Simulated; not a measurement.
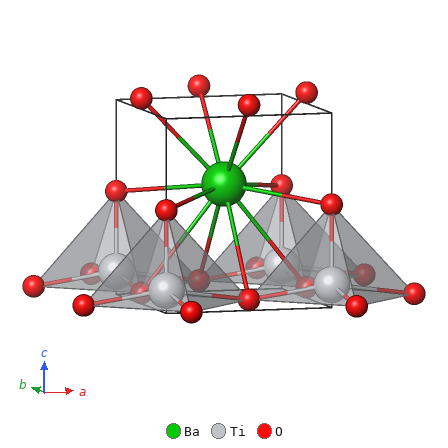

System: BaTiO₃, space group P4mm (No. 99). The picture shows the cell.

Structure:
```xyz
5
Lattice="3.8529 0.0000 0.0000 0.0000 3.8529 0.0000 0.0000 0.0000 4.3708" Properties=species:S:1:pos:R:3 pbc="T T T"
Ba    1.9264    1.9264    2.6264
Ti    0.0000    0.0000    0.5156
O     0.0000    1.9264    0.2447
O     1.9264    0.0000    0.2447
O     0.0000    0.0000    2.3130
```

Computed with an electronic-structure code: Born effective charges by linear response at the zone centre, in units of the proton charge, Cartesian axes of the given cell; DFT, r2SCAN, plane waves, PAW. Level: r2SCAN, no spin polarisation.

- periodic directions: 3
- potentials: PAW
- wave cutoff: 500 eV
- k mesh: 6×6×6

What does the calculation give for the mean Born effective charge of each atom? The cases: Ba; Ti; O 1; O 2; O 3.

The largest in size is that of Ti, 5.86 e, and the charges add up to 0.00 e. O 1 and O 2 are equally anisotropic; for O 1: its diagonal components run from −5.39 to −1.84 e.

```tsv
atom	mean Born effective charge (e)	Born charge xx (e)	Born charge zz (e)
Ba	2.79	2.719	2.938
Ti	5.86	6.630	4.316
O 1	-3.09	-2.025	-1.843
O 2	-3.09	-5.389	-1.843
O 3	-2.48	-1.936	-3.568
```

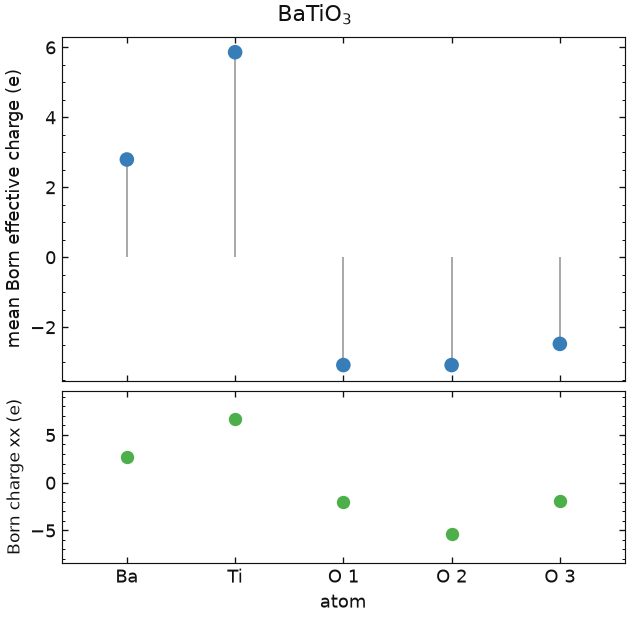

Note: empty bands loosely converged; reference bands not vouched for.

Timing: the run behind this (5 atoms in its input) took 37 s of wall time on one NVIDIA H100 GPU, with 2 threads of AMD EPYC 7R13 (Zen 3). The host was shared, and the program was a development build.
